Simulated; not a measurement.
# Ni_B (−2) in a 54-atom cell of BP (F-43m), part 2 of 2

How does the lattice of BP (F-43m) respond to Ni_B at charge −2, and which states lie at the filling edge? The model is a cell of 54 host atoms with 1 B taken out and 1 Ni put in.

Plane-wave PAW DFT, r2SCAN; relaxation and single points of a defect supercell at fixed charge in a uniform background.

So far: The structure; Relaxation, r2SCAN.

**2. Relaxation, r2SCAN (continued)**

Level of this step: plane-wave PAW DFT, r2SCAN; relaxation of all atoms of a defect supercell at fixed charge in a uniform background; PAW set soft_1.

The steps of the relaxation:

| step | energy less that of the first step (eV) | largest force component (eV/Å) |
| --- | --- | --- |
| 1 | 0.0000 | 3.3982 |
| 2 | -1.8728 | 1.0267 |
| 3 | -2.2074 | 0.1427 |
| 4 | -2.1952 | 0.3083 |
| 5 | -2.2159 | 0.0323 |
| 6 | -2.2161 | 0.0169 |
| 7 | -2.2163 | 0.0159 |

Relaxation step 4 was tried and not accepted.

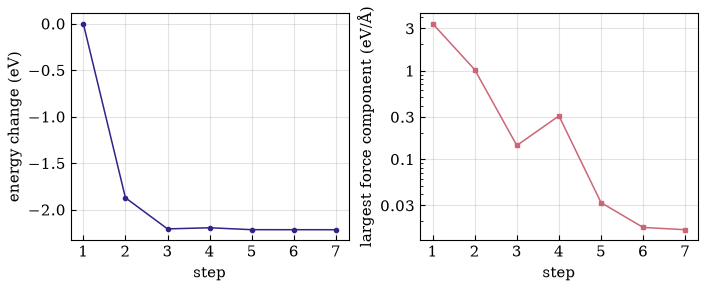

Energy and largest force along the relaxation.

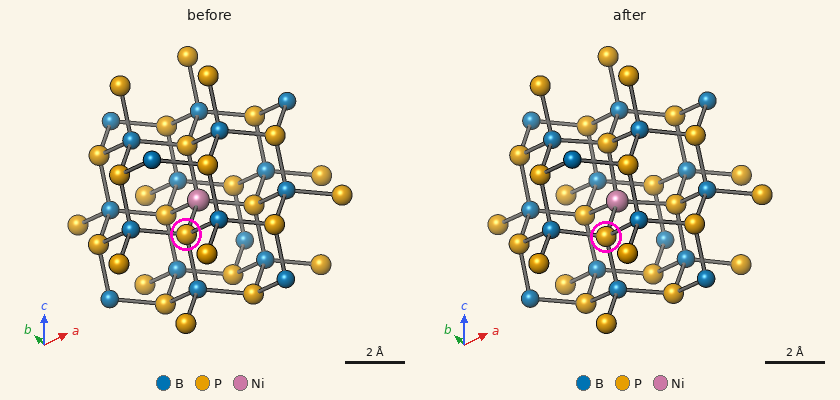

Before and after: the atoms that start within 5 Å of the centre. P22, which moves most, is ringed if it is among them.

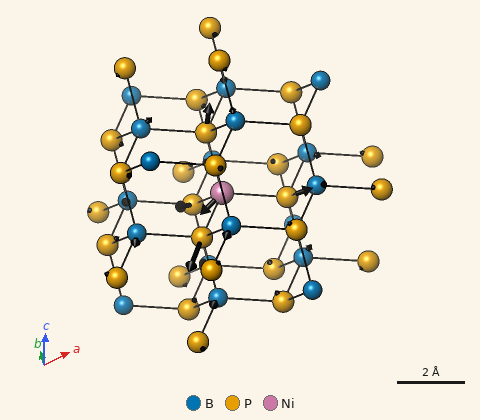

Displacements in the relaxation from the typed sites near the centre, exaggerated, the mean shift taken out; the longest in the cell stands for 0.14 Å.

The atoms that moved most (Å, from the sites as typed, ahead of the random displacement, the mean shift of all atoms taken out):

| atom | dx | dy | dz | length |
| --- | --- | --- | --- | --- |
| P22 | -0.084 | -0.073 | -0.080 | 0.137 |
| P28 | 0.070 | -0.049 | 0.072 | 0.112 |
| P24 | 0.032 | 0.057 | -0.021 | 0.069 |
| Ni47 | -0.005 | -0.066 | -0.018 | 0.068 |
| P40 | -0.017 | 0.049 | 0.027 | 0.058 |
| B41 | -0.022 | -0.025 | -0.021 | 0.039 |
| B45 | -0.021 | -0.019 | -0.028 | 0.039 |
| B29 | -0.028 | -0.018 | -0.019 | 0.039 |

The largest force component ends at 0.0159 eV/Å, within the tolerance of 0.02 eV/Å. The energy fell by 2.22 eV, counted from the randomly displaced start.

Neighbours of Ni47 at the end:

| atom | distance (Å) |
| --- | --- |
| P22 | 2.051 |
| P28 | 2.052 |
| P24 | 2.060 |
| P40 | 2.065 |
| B29 | 3.175 |
| B35 | 3.184 |
| B45 | 3.186 |
| B51 | 3.194 |
| B25 | 3.198 |
| B9 | 3.214 |
| B41 | 3.222 |
| B53 | 3.251 |
| B37 | 3.252 |

**3. Levels and charges at this geometry**

This run also reports how far each state near the gap is spread, and the spin density at the nuclei.

Contents of qm2_M1.point/input.yaml:

```yaml
crystal:
  checkpoint: "../qm2_M1.relax.run"
  host: checkpoint
total_charge: -2
basis:
  ecutwfc: 500
  xc_grid: 2
hamiltonian:
  xc: r2scan
  pseudopotentials: { kind: paw, paw: { folder: soft_1 } }
kpoints:
  mp_grid: { grid: [2, 2, 2], shift: [0.5, 0.5, 0.5] }
magnetization:
  spin_polarized: true
  initial_magnetization: 1
  spin_locking: { lock_magnetization: hard }
scf:
  occupations: { method: fixed }
  max_iter: 100
output:
  forces: true
  eigenvalues: true
  charged_corrections:
    epsilon: 9.31
    static_epsilon: 9.42
    defect_position: [0.666667, 0.333333, 0.666667]
  eigenstates: { localisation: true }
  populations: true
  efg: {}
checkpoint:
  read: "../qm2_M1.relax.run"
  write: "../qm2_M1.point.run"
  compress: false
  write_wavefunctions: false
  write_every: 100000
```

On the command line:

```sh
dft run input.yaml --threads 4 --pin off --max-ram 7536MiB --backend cpu --events-out ev --progress --plain --runs-dir out
```

Numbers of over 12 decimals in the logs are rounded to 6 here.

The log of the run:

```text
[...]
crystal.checkpoint: the structure is that of <dir>, a `relax` run, at its step 7: its result, under r2scan at a charge of -2 e; 54 atoms read, 1 with a starting moment; crystal.structure_sha256 for this input is
[...]
Crystal: 54 atoms, lattice volume = 630.129 Å³
Basis set: ecut = 500 eV, 16049 PW (Γ), exchange–correlation on 144×144×144 points (8 copies of the dense FFT grid, shifted against one another)
Bands: 171, of which v1, the nominal top of the filled ones, is band 117 counted from 1 (116 counted from 0)
Symmetry: 1 space group operations
[...]
k-points: 4 of 8 (time reversal used)
[...]
Stability of the state it starts from, as read at its close in the collinear treatment: not read, because the mixer in use, unlike msr1, does not test its closes by its own steps (another_mixer); its run was given moments
Starting moments: Σ|m| = 1 μB on 1 of 54 sites; this step starts from the density that it was given
[...]
SCF iter   1: F=—  HF=-30416.057667 eV  |F-HF|=—  |Δ(HF+E_count)|=         —  Δρ=7.25e-7 (↑7.25e-7 ↓7.18e-7)  dr2=8.13e-9  dr2_τ=6.30e-11  dr2_m=2.42e-11  M=1.000 μB ∫|m|=1.109 μB  β_m=1.20  ethr=1.10e-11  ⟨swp⟩=3.5  Hψ=3238  notcnv=0
[...]
SCF iter   2: F=-30416.057667 eV  HF=-30416.057667 eV  |F-HF|=1.39e-9  |Δ(HF+E_count)|=   1.42e-9  Δρ=5.39e-7 (↑5.39e-7 ↓5.39e-7)  dr2=4.90e-9  dr2_τ=3.22e-11  dr2_m=2.49e-12  M=1.000 μB ∫|m|=1.109 μB  ethr=3.49e-12  ⟨swp⟩=3.0  Hψ=2347  notcnv=0
SCF 1 converged in 2 iterations: F = -30416.057667 eV  dr2 = 4.90e-9
[...]
this state was not tested for a lower state beside it, because the mixer in use, unlike msr1, does not test its closes by its own steps (another_mixer; see scf.mixing.algorithm and scf.lower_state_search)
SCF converged after 2 iterations
Magnetization: 1.0000 μB (117.0000 up, 116.0000 down)
Absolute magnetization: 1.1105 μB (∫|ρ↑−ρ↓|, with the PAW one-centre terms)
[...]
Per-site moments (μB) at R_I (Å): [(-0.000473566, 0.810857), (0.012969, 0.803047), (0.00025841, 0.811375), [... 51 left out ...]
Free energy (F): -30416.057667 eV
[...]
Internal energy: -30416.057667 eV  (E = F + TS)
E sigma→0 (E₀):  -30416.057667 eV
Fermi energy:    10.955541 (↑ 10.649329, ↓ 10.955541) eV
[...]
--- Forces (eV/Å), atoms counted from 1 ---
  atom   1  B     -0.00016585    -0.00105251     0.00027752
  atom   2  P     -0.00363371    -0.00147403     0.00120423
  [... 2 atoms left out ...]
  atom   5  B      0.00342777    -0.00343593    -0.00180410
  [... 3 atoms left out ...]
  atom   9  B      0.00413639     0.00000687    -0.00679507
  [... 1 atom left out ...]
  atom  11  B     -0.00307122     0.00087656    -0.00083399
  [... 10 atoms left out ...]
  atom  22  P      0.01170288     0.00253092    -0.00535041
  [... 1 atom left out ...]
  atom  24  P      0.00572985    -0.00576212    -0.01028325
  atom  25  B     -0.00195390     0.00502264     0.00196259
  [... 2 atoms left out ...]
  atom  28  P      0.00591189    -0.00325629    -0.00302268
  [... 8 atoms left out ...]
  atom  37  B     -0.00033017    -0.00385141     0.00211136
  [... 2 atoms left out ...]
  atom  40  P      0.00237919     0.00030799     0.00500936
  [... 6 atoms left out ...]
  atom  47  Ni    -0.01596628     0.00841792     0.01562041
  [... 7 atoms left out ...]
  max |Σ_I F_I| component: 4.05e-3 eV/Å
--- PAW observables at the nuclei: V_zz in 10²¹ V/m², potentials from the cell's mean, atoms counted from 1 ---
  [... 8 lines on atoms farther from the defect left out ...]
  atom   5  B  V_zz =    -0.442994   η = 0.5799   by run symmetry: allowed
            electrostatic potential = -326.255088 V   contact ρ = 485.150993 e/Å³   contact ρ_s (e/Å³): all electrons -0.001287, valence +0.005318
  [... 6 lines on atoms farther from the defect left out ...]
  atom   9  B  V_zz =    -0.345871   η = 0.5475   by run symmetry: allowed
[...]
atom  11  B  V_zz =    -0.454321   η = 0.6399   by run symmetry: allowed
[...]
atom  22  P  V_zz =    -9.176739   η = 0.0407   by run symmetry: allowed
[...]
atom  24  P  V_zz =    -6.502913   η = 0.1237   by run symmetry: allowed
[...]
atom  25  B  V_zz =    -0.331435   η = 0.5736   by run symmetry: allowed
[...]
atom  28  P  V_zz =    -8.132218   η = 0.0875   by run symmetry: allowed
[...]
atom  37  B  V_zz =    -0.446062   η = 0.6002   by run symmetry: allowed
[...]
atom  40  P  V_zz =    -6.206233   η = 0.1096   by run symmetry: allowed
[...]
atom  47  Ni V_zz =    -9.190882   η = 0.7917   by run symmetry: allowed
[...]
--- Charged-cell corrections in eV (Makov–Payne, q = -2.000 e, ε = 9.310 of the electrons, 9.420 with the ions) ---
[...]
E_corr1          = +1.042146  (monopole, q²α_M/2εL)
  F Makov-Payne    = n/a  (the rows are of the electrons' constant alone; dft place-levels tells what screens the charge)
[...]
--- Band table (eV; the first three rows and the last of 8) ---
[...]
[... further k-points left out ...]
--- Löwdin populations: 54 sites ---
  site symbol       q [e]    m [muB]
     0      B      3.6532    -0.0012
     1      P      4.3173     0.0221
  [... 2 atoms left out ...]
     4      B      3.6767     0.0037
  [... 3 atoms left out ...]
     8      B      3.6703     0.0121
  [... 1 atom left out ...]
    10      B      3.6829    -0.0060
  [... 10 atoms left out ...]
    21      P      4.7013    -0.0087
  [... 1 atom left out ...]
    23      P      4.6089     0.1645
    24      B      3.6697     0.0131
  [... 2 atoms left out ...]
    27      P      4.6590     0.0735
  [... 8 atoms left out ...]
    36      B      3.6772     0.0038
  [... 2 atoms left out ...]
    39      P      4.6014     0.1791
  [... 6 atoms left out ...]
    46     Ni     17.5303     0.3547
  [... 7 atoms left out ...]
  spilling = 0.009617 (of n_electrons = 233.000000)
```

It took 64 s on 4 threads of Arm Neoverse V1, shared host; peak memory 3.1 GiB; 4.1 min of CPU time.

From eigenstates.tsv, first k-point; energies on the run's zero. The participation number counts the atoms that a state is spread over, of 54; bands count from 0.

| spin | band | energy (eV) | occupation | participation | largest share on | share |
| --- | --- | --- | --- | --- | --- | --- |
| down | 110 | 8.493 | 1.00 | 3.2 | Ni47 | 0.55 |
| down | 111 | 8.558 | 1.00 | 2.7 | Ni47 | 0.61 |
| down | 112 | 8.878 | 1.00 | 42.5 | Ni47 | 0.07 |
| down | 113 | 8.895 | 1.00 | 44.1 | Ni47 | 0.07 |
| down | 114 | 10.263 | 1.00 | 5.8 | Ni47 | 0.37 |
| down | 115 | 10.956 | 1.00 | 6.7 | Ni47 | 0.34 |
| down | 116 | 11.154 | 0.00 | 9.4 | Ni47 | 0.29 |
| down | 117 | 11.245 | 0.00 | 50.9 | P50 | 0.03 |
| down | 118 | 11.263 | 0.00 | 41.4 | Ni47 | 0.08 |
| down | 119 | 11.281 | 0.00 | 49.2 | P14 | 0.03 |
| down | 120 | 11.517 | 0.00 | 46.1 | B39 | 0.03 |
| up | 111 | 8.365 | 1.00 | 3.8 | Ni47 | 0.50 |
| up | 112 | 8.814 | 1.00 | 44.5 | Ni47 | 0.05 |
| up | 113 | 8.825 | 1.00 | 44.2 | Ni47 | 0.06 |
| up | 114 | 10.147 | 1.00 | 6.1 | Ni47 | 0.35 |
| up | 115 | 10.612 | 1.00 | 7.5 | Ni47 | 0.30 |
| up | 116 | 10.649 | 1.00 | 7.2 | Ni47 | 0.31 |
| up | 117 | 11.231 | 0.00 | 50.9 | P48 | 0.03 |
| up | 118 | 11.233 | 0.00 | 50.9 | P50 | 0.03 |
| up | 119 | 11.261 | 0.00 | 49.4 | P14 | 0.03 |
| up | 120 | 11.508 | 0.00 | 45.9 | P50 | 0.03 |
| up | 121 | 11.512 | 0.00 | 46.1 | P42 | 0.03 |

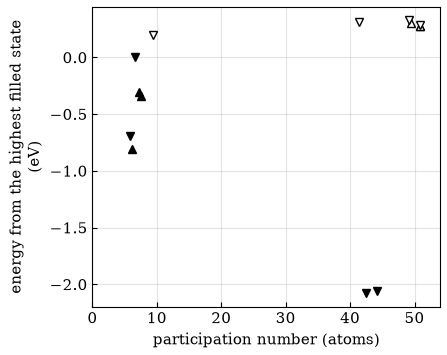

States next to the filling edge at the first k-point: energy against spread. Filled marks are occupied, open marks empty; triangles up and down are the spins.

Löwdin populations of the atoms near the centre, and their excess over far atoms of the same element, which can also hold differences between inequivalent host sites (the log counts sites from 0):

| atom | distance from the centre (Å) | electrons | excess |
| --- | --- | --- | --- |
| Ni47 | 0.07 | 17.530 | - |
| P40 | 2.02 | 4.601 | 0.282 |
| P24 | 2.03 | 4.609 | 0.290 |
| P28 | 2.08 | 4.659 | 0.340 |
| P22 | 2.10 | 4.701 | 0.382 |
| B25 | 3.20 | 3.670 | 0.017 |
| B9 | 3.21 | 3.670 | 0.018 |
| B37 | 3.21 | 3.677 | 0.025 |

The largest moments in the atoms' spheres: Ni47 0.37, P40 0.04, P24 0.04, P28 0.02, B25 0.01, P2 0.01 μB.

Isotropic hyperfine couplings from the contact spin densities (Fermi contact term with core polarisation, no dipolar part), the largest:

| atom | isotope | distance from the centre (Å) | contact spin density (e/Å³) | A (MHz) |
| --- | --- | --- | --- | --- |
| P40 | 31P | 2.02 | 0.546 | 146.5 |
| P24 | 31P | 2.03 | 0.472 | 126.6 |
| P28 | 31P | 2.08 | 0.149 | 40.0 |
| P2 | 31P | 4.94 | 0.139 | 37.3 |
| P22 | 31P | 2.10 | -0.110 | -29.6 |
| P4 | 31P | 4.94 | 0.0796 | 21.4 |
| P20 | 31P | 4.93 | 0.0596 | 16.0 |
| P16 | 31P | 4.94 | 0.0451 | 12.1 |
| P32 | 31P | 4.93 | 0.0376 | 10.1 |
| B29 | 11B | 3.23 | 0.0434 | 9.2 |

From the caveats of place-levels on the r2SCAN run of this state at a 2×2×2 shifted mesh, each cut to its opening words:

- charge −2 (1 μB): it parts from the run that its charge is read beside by 2 carriers, of which the mean alone is read, by its potential at epsilon 9.31, taken for that of held [...]
- charge −2 (1 μB): a band-filling correction moves a carrier to the host's band edge, which changes its energy by -0.382 eV
- charge −2 (1 μB): its alignment with the host at atomic sites is doubtful: the mean over the far sites moves by +0.2398 eV from their farther parts to their nearer, more than [...]
- charge −2 (1 μB): filled levels lie above empty ones at the fixed electron count
- charge −2 (1 μB): flagged: stability check not made

**4. What came out**

```yaml
charge: −2
total_moment: 1.00 μB, locked in the input
energy_gained_in_the_first_finished_relaxation_of_this_state_as_set_up: 2.22 eV, from the randomly displaced start
largest_displacement_from_the_ideal_sites: 0.14 Å
neighbours_of_ni47: P 2.05, P 2.05, P 2.06, P 2.06, B 3.18, B 3.18, B 3.19, B 3.19, B 3.20, B 3.21, B 3.22 Å
move_of_ni47_off_its_site: 0.07 Å
states_at_the_filling_edge: highest filled above lowest empty
largest_moment_in_an_atom_s_sphere: 0.37 μB on Ni47
```

What this shows: At charge −2 the cell relaxes by 2.22 eV from its start (a figure that depends in part on that start) in its first finished relaxation; after the last one (r2SCAN) atoms stand up to 0.14 Å from the ideal sites. place-levels (r2SCAN) holds charge −2 at 1 μB, and puts (−1/−2) at 1.42 eV (with band filling) above the valence top, with a gap of 1.41 eV. The energy fell by 2.216 eV from the randomly displaced start; against the sites as typed, P22 ends farthest off, by 0.14 Å, once the mean shift is taken out. Against a neutral run at the same places, place-levels reads the difference in charge as narrow (1.26 Å where it is widest against the cell, wide from 1.36 Å); the carrier so read can be that of either run. Under r2SCAN at a 2×2×2 shifted mesh, the highest filled level lies above the lowest empty one, over k-points or spin channels, which fixed occupations don't describe. Under r2SCAN at a 2×2×2 shifted mesh, the place-levels run that reads this state adds a band-filling term of -0.38 eV, which it does where it finds carriers beyond a band edge of the host. Limits: r2SCAN makes the gap too small and tends to spread out bound carriers.

[Logs are printed without paths, hosts, clocks, repeated set-up lines and the standing remarks that a program may print on its own settings, such as how far it seeks lower states.]

[Hosts, paths, dates, database ids (printed as entryN), source tags and the programs' standing remarks are cut or masked in the printed files.]

[A defect's name tells the site on which it was built; relaxed atoms can leave that site.]

[For some hosts the program warned that the k-mesh of the response run may be too coarse for force constants and the static dielectric constant; such warnings are not shown here.]
